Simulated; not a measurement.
# CHAlS (singlet): B97M-V, PBE0, B3LYP over a scan of the distance Al2–S3, cc-pVDZ, part 2 of 3

Gaussian basis; cc-pVDZ, all electrons in the functionals. Earlier steps stand in the parts before.

**13. PBE0, 2.830 Å**

in.yaml

```yaml
crystal:
  periodic: [false, false, false]
  atoms:
    - {symbol: C, position_ang: [0.000006, -0.340212, 1.516326]}
    - {symbol: Al, position_ang: [0.000050, -0.050495, -0.410578]}
    - {symbol: S, position_ang: [-0.000005, -0.185053, -3.237377]}
    - {symbol: H, position_ang: [-0.000051, 0.575760, 2.131629]}
basis:
  gaussian: {orbitals: cc-pVDZ}
magnetization: {spin_polarized: true, initial_magnetization: 0}
hamiltonian: {xc: {name: PBE0}}
output: {forces: true, orbitals: {seedname: orbitals}}
```

The run is started by

```bash
$ dft run in.yaml --threads 1 --pin off --events-out ev --progress --plain --max-ram 2393MiB
```

The program printed:

```text
Functional definition: PBE0
  name "PBE0"
  cite "Adamo & Barone, J. Chem. Phys. 110, 6158 (1999) doi:10.1063/1.478522"
  cite "Perdew, Burke & Ernzerhof, Phys. Rev. Lett. 77, 3865 (1996) doi:10.1103/PhysRevLett.77.3865"
  parent pbe
  parameter a = 0.25
  parameter kappa = 0.804
  parameter beta = 0.06672455060314922
  exchange = (1 - a)*pbe_x(kappa = kappa, mu = beta*pi^2/3) + a*exact_x
  correlation = pbe_c(beta = beta)
551 factors; integrals over basis functions are off by at most 6.3e-4 eV
mean field evaluation 1: about -18458.9571 eV, gradient 4.3e1 eV
mean field evaluation 2: about -18370.7551 eV, gradient 7.8e1 eV
mean field evaluation 4: about -18463.4327 eV, gradient 2.6e1 eV
mean field evaluation 8: about -18470.7055 eV, gradient 6.5e-1 eV
mean field evaluation 16: about -18470.7594 eV, gradient 3.2e-3 eV
mean field evaluation 32: about -18470.7793 eV, gradient 1.4e0 eV
mean field evaluation 64: about -18471.9508 eV, gradient 1.2e-5 eV
mean field evaluation 96: about -18471.9297 eV, gradient 4.2e-1 eV
mean field evaluation 128: about -18471.9437 eV, gradient 1.0e-3 eV
mean field evaluation 160: about -18471.7925 eV, gradient 2.7e0 eV
mean field evaluation 192: about -18469.8998 eV, gradient 6.4e0 eV
mean field evaluation 224: about -18471.7563 eV, gradient 5.0e-1 eV
mean field -18471.95081411 eV, -678.8316716807 hartree, gradient 6.6e-9 eV, S^2 1.378734; 13 other end points of the search recorded, 0 dependent functions left out
the calculation of the forces begins
reference -18471.95083982 eV, -678.8316726255 hartree; 18, 18 occupied and 37, 37 virtual orbitals, 551 factors
Total energy: -18471.95083982 eV, -678.8316726255 hartree
Atom 0 at     0.000006    -0.340212     1.516326 Å, force     0.000007    -0.497372    -0.930504 eV/Å
Atom 1 at     0.000050    -0.050495    -0.410578 Å, force    -0.000046     0.262321    -1.271340 eV/Å
Atom 2 at    -0.000005    -0.185053    -3.237377 Å, force     0.000038    -0.090136     2.004957 eV/Å
Atom 3 at    -0.000051     0.575760     2.131629 Å, force     0.000002     0.325187     0.196887 eV/Å
Dipole moment:     0.000011     0.124754     0.260464 e Å
```

It took 35 s on 1 thread of Arm Neoverse V1, shared host.

From the report: ⟨S²⟩ of the determinant 1.379 (pure singlet: 0.00). The determinant is far from a pure spin state, so its energy mixes those of several spin states (harmless only where they are near-degenerate, as at dissociation).

From 2.016 Å: +2.038 eV.

**14. PBE0, 3.291 Å**

in.yaml

```yaml
crystal:
  periodic: [false, false, false]
  atoms:
    - {symbol: C, position_ang: [0.000008, -0.334732, 1.631446]}
    - {symbol: Al, position_ang: [0.000052, -0.045015, -0.295458]}
    - {symbol: S, position_ang: [-0.000011, -0.201493, -3.582736]}
    - {symbol: H, position_ang: [-0.000049, 0.581240, 2.246749]}
basis:
  gaussian: {orbitals: cc-pVDZ}
magnetization: {spin_polarized: true, initial_magnetization: 0}
hamiltonian: {xc: {name: PBE0}}
output: {orbitals: {seedname: orbitals}}
```

Launched as before.

The program printed, shortened:

```text
Functional definition: PBE0
  name "PBE0"
  cite "Adamo & Barone, J. Chem. Phys. 110, 6158 (1999) doi:10.1063/1.478522"
  cite "Perdew, Burke & Ernzerhof, Phys. Rev. Lett. 77, 3865 (1996) doi:10.1103/PhysRevLett.77.3865"
  parent pbe
[...]
551 factors; integrals over basis functions are off by at most 6.3e-4 eV
[...]
mean field -18471.23762324 eV, -678.8054623996 hartree, gradient 2.8e-6 eV, S^2 1.756639; 15 other end points of the search recorded, 0 dependent functions left out
reference -18471.23765041 eV, -678.8054633978 hartree; 18, 18 occupied and 37, 37 virtual orbitals, 551 factors
Total energy: -18471.23765041 eV, -678.8054633978 hartree
```

Run time: 51 s. Hardware: 1 thread of Arm Neoverse V1, shared host.

From the report: ⟨S²⟩ of the determinant 1.757 (pure singlet: 0.00). The determinant is far from a pure spin state, so its energy mixes those of several spin states (harmless only where they are near-degenerate, as at dissociation).

From 2.016 Å: +2.751 eV.

**15. PBE0, 3.682 Å**

in.yaml

```yaml
crystal:
  periodic: [false, false, false]
  atoms:
    - {symbol: C, position_ang: [0.000010, -0.330084, 1.729085]}
    - {symbol: Al, position_ang: [0.000054, -0.040367, -0.197819]}
    - {symbol: S, position_ang: [-0.000017, -0.215436, -3.875654]}
    - {symbol: H, position_ang: [-0.000047, 0.585888, 2.344388]}
basis:
  gaussian: {orbitals: cc-pVDZ}
magnetization: {spin_polarized: true, initial_magnetization: 0}
hamiltonian: {xc: {name: PBE0}}
output: {orbitals: {seedname: orbitals}}
```

Same command.

The program printed, shortened:

```text
Functional definition: PBE0
  name "PBE0"
  cite "Adamo & Barone, J. Chem. Phys. 110, 6158 (1999) doi:10.1063/1.478522"
  cite "Perdew, Burke & Ernzerhof, Phys. Rev. Lett. 77, 3865 (1996) doi:10.1103/PhysRevLett.77.3865"
  parent pbe
[...]
551 factors; integrals over basis functions are off by at most 6.4e-4 eV
[...]
mean field -18470.93414000 eV, -678.7943095960 hartree, gradient 2.5e-6 eV, S^2 1.915861; 15 other end points of the search recorded, 0 dependent functions left out
reference -18470.93416772 eV, -678.7943106147 hartree; 18, 18 occupied and 37, 37 virtual orbitals, 551 factors
Total energy: -18470.93416772 eV, -678.7943106147 hartree
```

Run time: 56 s. Hardware: 1 thread of Arm Neoverse V1, shared host.

From the report: ⟨S²⟩ of the determinant 1.916 (pure singlet: 0.00). The determinant is far from a pure spin state, so its energy mixes those of several spin states (harmless only where they are near-degenerate, as at dissociation).

From 2.016 Å: +3.054 eV.

**16. PBE0, 4.373 Å**

in.yaml

```yaml
crystal:
  periodic: [false, false, false]
  atoms:
    - {symbol: C, position_ang: [0.000013, -0.321871, 1.901640]}
    - {symbol: Al, position_ang: [0.000057, -0.032154, -0.025264]}
    - {symbol: S, position_ang: [-0.000027, -0.240077, -4.393318]}
    - {symbol: H, position_ang: [-0.000044, 0.594101, 2.516943]}
basis:
  gaussian: {orbitals: cc-pVDZ}
magnetization: {spin_polarized: true, initial_magnetization: 0}
hamiltonian: {xc: {name: PBE0}}
output: {orbitals: {seedname: orbitals}}
```

Same command.

The program printed, shortened:

```text
Functional definition: PBE0
  name "PBE0"
  cite "Adamo & Barone, J. Chem. Phys. 110, 6158 (1999) doi:10.1063/1.478522"
  cite "Perdew, Burke & Ernzerhof, Phys. Rev. Lett. 77, 3865 (1996) doi:10.1103/PhysRevLett.77.3865"
  parent pbe
[...]
551 factors; integrals over basis functions are off by at most 6.4e-4 eV
[...]
mean field -18470.71778478 eV, -678.7863586884 hartree, gradient 1.6e-6 eV, S^2 2.016667; 11 other end points of the search recorded, 0 dependent functions left out
reference -18470.71781343 eV, -678.7863597413 hartree; 18, 18 occupied and 37, 37 virtual orbitals, 551 factors
Total energy: -18470.71781343 eV, -678.7863597413 hartree
```

Run time: 39 s. Hardware: 1 thread of Arm Neoverse V1, shared host.

From the report: ⟨S²⟩ of the determinant 2.017 (pure singlet: 0.00). The determinant is far from a pure spin state, so its energy mixes those of several spin states (harmless only where they are near-degenerate, as at dissociation).

From 2.016 Å: +3.271 eV.

Orbitals, density, ELF and potential are computed afterwards from the orbital file.

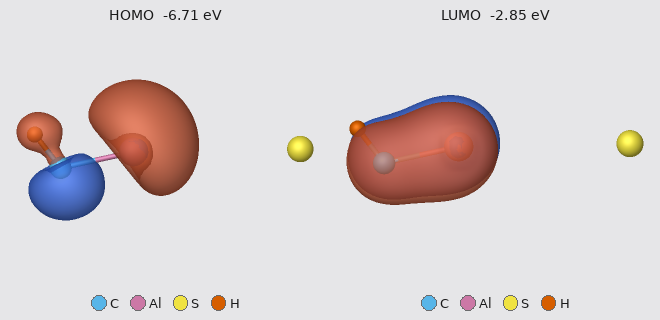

Frontier orbitals at PBE0/cc-pVDZ (alpha spin); each surface holds 70 % of the orbital's density, blue and red mark the sign.

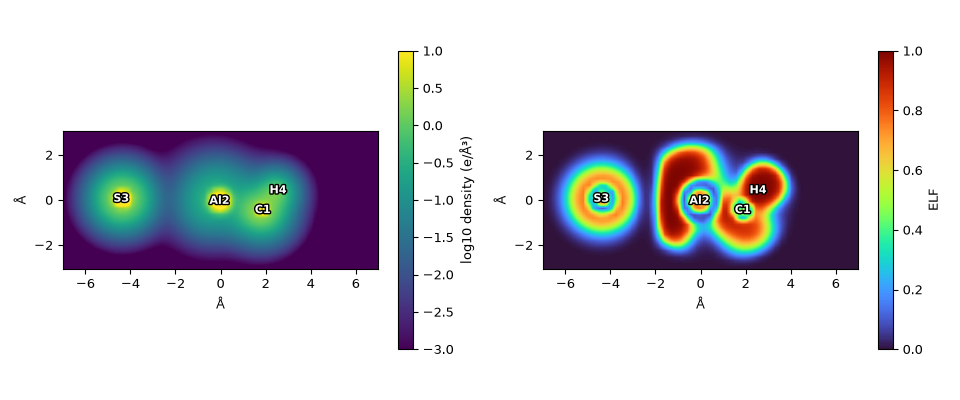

Density (left) and ELF (right) in a plane through or near 4 of the atoms.

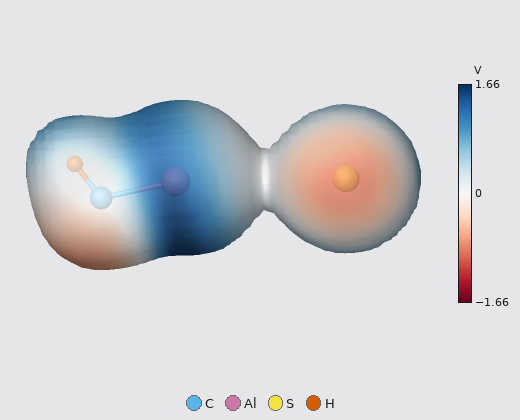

Electrostatic potential on the surface of density 0.002 e/bohr³; red is low, blue high. It runs from -0.81 V near S3 to 1.66 V near Al2.

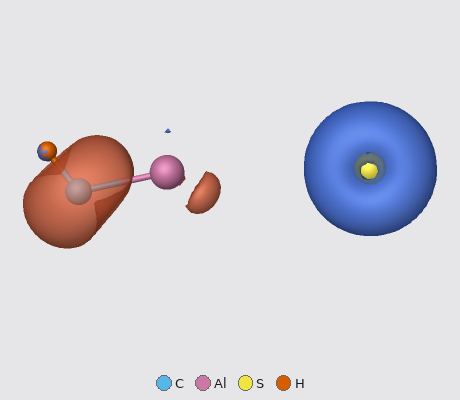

Spin density at ±0.05 e/Å³ (alpha excess blue, beta excess red).

**17. PBE0, 5.525 Å**

in.yaml

```yaml
crystal:
  periodic: [false, false, false]
  atoms:
    - {symbol: C, position_ang: [0.000019, -0.308177, 2.189314]}
    - {symbol: Al, position_ang: [0.000063, -0.018460, 0.262410]}
    - {symbol: S, position_ang: [-0.000044, -0.281158, -5.256341]}
    - {symbol: H, position_ang: [-0.000038, 0.607795, 2.804617]}
basis:
  gaussian: {orbitals: cc-pVDZ}
magnetization: {spin_polarized: true, initial_magnetization: 0}
hamiltonian: {xc: {name: PBE0}}
output: {orbitals: {seedname: orbitals}}
```

The command is unchanged.

The program printed, shortened:

```text
Functional definition: PBE0
  name "PBE0"
  cite "Adamo & Barone, J. Chem. Phys. 110, 6158 (1999) doi:10.1063/1.478522"
  cite "Perdew, Burke & Ernzerhof, Phys. Rev. Lett. 77, 3865 (1996) doi:10.1103/PhysRevLett.77.3865"
  parent pbe
[...]
551 factors; integrals over basis functions are off by at most 6.4e-4 eV
[...]
mean field -18470.64485593 eV, -678.7836786027 hartree, gradient 1.6e-6 eV, S^2 2.050269; 9 other end points of the search recorded, 0 dependent functions left out
reference -18470.64488632 eV, -678.7836797193 hartree; 18, 18 occupied and 37, 37 virtual orbitals, 551 factors
Total energy: -18470.64488632 eV, -678.7836797193 hartree
```

Wall time 30 s (1 thread of Arm Neoverse V1, shared host).

From the report: ⟨S²⟩ of the determinant 2.050 (pure singlet: 0.00). The determinant is far from a pure spin state, so its energy mixes those of several spin states (harmless only where they are near-degenerate, as at dissociation).

From 2.016 Å: +3.344 eV.

**18. PBE0, 7.015 Å**

in.yaml

```yaml
crystal:
  periodic: [false, false, false]
  atoms:
    - {symbol: C, position_ang: [0.000026, -0.290466, 2.561393]}
    - {symbol: Al, position_ang: [0.000070, -0.000749, 0.634489]}
    - {symbol: S, position_ang: [-0.000066, -0.334292, -6.372577]}
    - {symbol: H, position_ang: [-0.000031, 0.625506, 3.176696]}
basis:
  gaussian: {orbitals: cc-pVDZ}
magnetization: {spin_polarized: true, initial_magnetization: 0}
hamiltonian: {xc: {name: PBE0}}
output: {orbitals: {seedname: orbitals}}
```

Same command.

The program printed, shortened:

```text
Functional definition: PBE0
  name "PBE0"
  cite "Adamo & Barone, J. Chem. Phys. 110, 6158 (1999) doi:10.1063/1.478522"
  cite "Perdew, Burke & Ernzerhof, Phys. Rev. Lett. 77, 3865 (1996) doi:10.1103/PhysRevLett.77.3865"
  parent pbe
[...]
551 factors; integrals over basis functions are off by at most 6.4e-4 eV
[...]
mean field -18470.63535390 eV, -678.7833294097 hartree, gradient 5.8e-6 eV, S^2 2.052839; 9 other end points of the search recorded, 0 dependent functions left out
reference -18470.63538830 eV, -678.7833306736 hartree; 18, 18 occupied and 37, 37 virtual orbitals, 551 factors
Total energy: -18470.63538830 eV, -678.7833306736 hartree
```

It took 44 s on 1 thread of Arm Neoverse V1, shared host.

From the report: ⟨S²⟩ of the determinant 2.053 (pure singlet: 0.00). The determinant is far from a pure spin state, so its energy mixes those of several spin states (harmless only where they are near-degenerate, as at dissociation).

From 2.016 Å: +3.353 eV.

**19. B3LYP, 1.609 Å**

in.yaml

```yaml
crystal:
  periodic: [false, false, false]
  atoms:
    - {symbol: C, position_ang: [0.000000, -0.354726, 1.211421]}
    - {symbol: Al, position_ang: [0.000044, -0.065009, -0.715483]}
    - {symbol: S, position_ang: [0.000013, -0.141512, -2.322663]}
    - {symbol: H, position_ang: [-0.000057, 0.561246, 1.826724]}
basis:
  gaussian: {orbitals: cc-pVDZ}
magnetization: {spin_polarized: true, initial_magnetization: 0}
hamiltonian: {xc: {name: B3LYP}}
```

Same command.

The program printed, shortened:

```text
Functional definition: B3LYP
  name "B3LYP"
  cite "Stephens, Devlin, Chabalowski & Frisch, J. Phys. Chem. 98, 11623 (1994) doi:10.1021/j100096a001"
  cite "Becke, Phys. Rev. A 38, 3098 (1988) doi:10.1103/PhysRevA.38.3098"
  cite "Lee, Yang & Parr, Phys. Rev. B 37, 785 (1988) doi:10.1103/PhysRevB.37.785"
  cite "Vosko, Wilk & Nusair, Can. J. Phys. 58, 1200 (1980) doi:10.1139/p80-159"
[...]
551 factors; integrals over basis functions are off by at most 8.4e-4 eV
[...]
mean field -18479.21648779 eV, -679.0986802635 hartree, gradient 2.0e-5 eV, S^2 0.869402; 4 other end points of the search recorded, 0 dependent functions left out
reference -18479.21668960 eV, -679.0986876799 hartree; 18, 18 occupied and 37, 37 virtual orbitals, 551 factors
Total energy: -18479.21668960 eV, -679.0986876799 hartree
```

Wall time 6 s (1 thread of Arm Neoverse V1, shared host).

From the report: ⟨S²⟩ of the determinant 0.869 (pure singlet: 0.00). The determinant is far from a pure spin state, so its energy mixes those of several spin states (harmless only where they are near-degenerate, as at dissociation).

**20. B3LYP, 1.833 Å**

in.yaml

```yaml
crystal:
  periodic: [false, false, false]
  atoms:
    - {symbol: C, position_ang: [0.000001, -0.352063, 1.267358]}
    - {symbol: Al, position_ang: [0.000045, -0.062346, -0.659546]}
    - {symbol: S, position_ang: [0.000010, -0.149500, -2.490473]}
    - {symbol: H, position_ang: [-0.000056, 0.563909, 1.882661]}
basis:
  gaussian: {orbitals: cc-pVDZ}
magnetization: {spin_polarized: true, initial_magnetization: 0}
hamiltonian: {xc: {name: B3LYP}}
```

Launched as before.

The program printed, shortened:

```text
Functional definition: B3LYP
  name "B3LYP"
  cite "Stephens, Devlin, Chabalowski & Frisch, J. Phys. Chem. 98, 11623 (1994) doi:10.1021/j100096a001"
  cite "Becke, Phys. Rev. A 38, 3098 (1988) doi:10.1103/PhysRevA.38.3098"
  cite "Lee, Yang & Parr, Phys. Rev. B 37, 785 (1988) doi:10.1103/PhysRevB.37.785"
  cite "Vosko, Wilk & Nusair, Can. J. Phys. 58, 1200 (1980) doi:10.1139/p80-159"
[...]
551 factors; integrals over basis functions are off by at most 7.0e-4 eV
[...]
mean field -18482.58956675 eV, -679.2226386288 hartree, gradient 1.5e-5 eV, S^2 0.860349; 4 other end points of the search recorded, 0 dependent functions left out
reference -18482.58977025 eV, -679.2226461073 hartree; 18, 18 occupied and 37, 37 virtual orbitals, 551 factors
Total energy: -18482.58977025 eV, -679.2226461073 hartree
```

Wall time 6 s (1 thread of Arm Neoverse V1, shared host).

From the report: ⟨S²⟩ of the determinant 0.860 (pure singlet: 0.00). The determinant is far from a pure spin state, so its energy mixes those of several spin states (harmless only where they are near-degenerate, as at dissociation).

**21. B3LYP, 2.016 Å**

in.yaml

```yaml
crystal:
  periodic: [false, false, false]
  atoms:
    - {symbol: C, position_ang: [0.000002, -0.349884, 1.313129]}
    - {symbol: Al, position_ang: [0.000046, -0.060167, -0.613775]}
    - {symbol: S, position_ang: [0.000007, -0.156036, -2.627785]}
    - {symbol: H, position_ang: [-0.000055, 0.566088, 1.928432]}
basis:
  gaussian: {orbitals: cc-pVDZ}
magnetization: {spin_polarized: true, initial_magnetization: 0}
hamiltonian: {xc: {name: B3LYP}}
```

Launched as before.

The program printed, shortened:

```text
Functional definition: B3LYP
  name "B3LYP"
  cite "Stephens, Devlin, Chabalowski & Frisch, J. Phys. Chem. 98, 11623 (1994) doi:10.1021/j100096a001"
  cite "Becke, Phys. Rev. A 38, 3098 (1988) doi:10.1103/PhysRevA.38.3098"
  cite "Lee, Yang & Parr, Phys. Rev. B 37, 785 (1988) doi:10.1103/PhysRevB.37.785"
  cite "Vosko, Wilk & Nusair, Can. J. Phys. 58, 1200 (1980) doi:10.1139/p80-159"
[...]
551 factors; integrals over basis functions are off by at most 6.3e-4 eV
[...]
mean field -18483.23214071 eV, -679.2462527865 hartree, gradient 9.5e-6 eV, S^2 0.857888; 6 other end points of the search recorded, 0 dependent functions left out
reference -18483.23234543 eV, -679.2462603098 hartree; 18, 18 occupied and 37, 37 virtual orbitals, 551 factors
Total energy: -18483.23234543 eV, -679.2462603098 hartree
```

It took 7 s on 1 thread of Arm Neoverse V1, shared host.

From the report: ⟨S²⟩ of the determinant 0.858 (pure singlet: 0.00). The determinant is far from a pure spin state, so its energy mixes those of several spin states (harmless only where they are near-degenerate, as at dissociation).

**22. B3LYP, 2.174 Å**

in.yaml

```yaml
crystal:
  periodic: [false, false, false]
  atoms:
    - {symbol: C, position_ang: [0.000003, -0.348010, 1.352512]}
    - {symbol: Al, position_ang: [0.000047, -0.058293, -0.574392]}
    - {symbol: S, position_ang: [0.000005, -0.161660, -2.745934]}
    - {symbol: H, position_ang: [-0.000054, 0.567962, 1.967815]}
basis:
  gaussian: {orbitals: cc-pVDZ}
magnetization: {spin_polarized: true, initial_magnetization: 0}
hamiltonian: {xc: {name: B3LYP}}
```

Launched as before.

The program printed, shortened:

```text
Functional definition: B3LYP
  name "B3LYP"
  cite "Stephens, Devlin, Chabalowski & Frisch, J. Phys. Chem. 98, 11623 (1994) doi:10.1021/j100096a001"
  cite "Becke, Phys. Rev. A 38, 3098 (1988) doi:10.1103/PhysRevA.38.3098"
  cite "Lee, Yang & Parr, Phys. Rev. B 37, 785 (1988) doi:10.1103/PhysRevB.37.785"
  cite "Vosko, Wilk & Nusair, Can. J. Phys. 58, 1200 (1980) doi:10.1139/p80-159"
[...]
551 factors; integrals over basis functions are off by at most 6.3e-4 eV
[...]
mean field -18483.07282884 eV, -679.2403981832 hartree, gradient 1.4e-5 eV, S^2 0.861919; 7 other end points of the search recorded, 0 dependent functions left out
reference -18483.07303444 eV, -679.2404057389 hartree; 18, 18 occupied and 37, 37 virtual orbitals, 551 factors
Total energy: -18483.07303444 eV, -679.2404057389 hartree
```

Run time: 8 s. Hardware: 1 thread of Arm Neoverse V1, shared host.

From the report: ⟨S²⟩ of the determinant 0.862 (pure singlet: 0.00). The determinant is far from a pure spin state, so its energy mixes those of several spin states (harmless only where they are near-degenerate, as at dissociation).

From 2.016 Å: +0.159 eV.

**23. B3LYP, 2.424 Å**

in.yaml

```yaml
crystal:
  periodic: [false, false, false]
  atoms:
    - {symbol: C, position_ang: [0.000004, -0.345038, 1.414941]}
    - {symbol: Al, position_ang: [0.000048, -0.055321, -0.511963]}
    - {symbol: S, position_ang: [0.000001, -0.170575, -2.933222]}
    - {symbol: H, position_ang: [-0.000053, 0.570934, 2.030244]}
basis:
  gaussian: {orbitals: cc-pVDZ}
magnetization: {spin_polarized: true, initial_magnetization: 0}
hamiltonian: {xc: {name: B3LYP}}
```

The command is unchanged.

The program printed, shortened:

```text
Functional definition: B3LYP
  name "B3LYP"
  cite "Stephens, Devlin, Chabalowski & Frisch, J. Phys. Chem. 98, 11623 (1994) doi:10.1021/j100096a001"
  cite "Becke, Phys. Rev. A 38, 3098 (1988) doi:10.1103/PhysRevA.38.3098"
  cite "Lee, Yang & Parr, Phys. Rev. B 37, 785 (1988) doi:10.1103/PhysRevB.37.785"
  cite "Vosko, Wilk & Nusair, Can. J. Phys. 58, 1200 (1980) doi:10.1139/p80-159"
[...]
551 factors; integrals over basis functions are off by at most 6.3e-4 eV
[...]
mean field -18482.28676085 eV, -679.2115107174 hartree, gradient 7.2e-6 eV, S^2 0.937504; 11 other end points of the search recorded, 0 dependent functions left out
reference -18482.28696801 eV, -679.2115183302 hartree; 18, 18 occupied and 37, 37 virtual orbitals, 551 factors
Total energy: -18482.28696801 eV, -679.2115183302 hartree
```

Wall time 14 s (1 thread of Arm Neoverse V1, shared host).

From the report: ⟨S²⟩ of the determinant 0.938 (pure singlet: 0.00). The determinant is far from a pure spin state, so its energy mixes those of several spin states (harmless only where they are near-degenerate, as at dissociation).

From 2.016 Å: +0.945 eV.

**24. B3LYP, 2.830 Å**

in.yaml

```yaml
crystal:
  periodic: [false, false, false]
  atoms:
    - {symbol: C, position_ang: [0.000006, -0.340212, 1.516326]}
    - {symbol: Al, position_ang: [0.000050, -0.050495, -0.410578]}
    - {symbol: S, position_ang: [-0.000005, -0.185053, -3.237377]}
    - {symbol: H, position_ang: [-0.000051, 0.575760, 2.131629]}
basis:
  gaussian: {orbitals: cc-pVDZ}
magnetization: {spin_polarized: true, initial_magnetization: 0}
hamiltonian: {xc: {name: B3LYP}}
```

The command is unchanged.

The program printed, shortened:

```text
Functional definition: B3LYP
  name "B3LYP"
  cite "Stephens, Devlin, Chabalowski & Frisch, J. Phys. Chem. 98, 11623 (1994) doi:10.1021/j100096a001"
  cite "Becke, Phys. Rev. A 38, 3098 (1988) doi:10.1103/PhysRevA.38.3098"
  cite "Lee, Yang & Parr, Phys. Rev. B 37, 785 (1988) doi:10.1103/PhysRevB.37.785"
  cite "Vosko, Wilk & Nusair, Can. J. Phys. 58, 1200 (1980) doi:10.1139/p80-159"
[...]
551 factors; integrals over basis functions are off by at most 6.3e-4 eV
[...]
mean field -18481.29081279 eV, -679.1749103012 hartree, gradient 4.4e-6 eV, S^2 1.253142; 13 other end points of the search recorded, 0 dependent functions left out
reference -18481.29102874 eV, -679.1749182371 hartree; 18, 18 occupied and 37, 37 virtual orbitals, 551 factors
Total energy: -18481.29102874 eV, -679.1749182371 hartree
```

It took 62 s on 1 thread of Arm Neoverse V1, shared host.

From the report: ⟨S²⟩ of the determinant 1.253 (pure singlet: 0.00). The determinant is far from a pure spin state, so its energy mixes those of several spin states (harmless only where they are near-degenerate, as at dissociation).

From 2.016 Å: +1.941 eV.

[end of part 2 of 3]
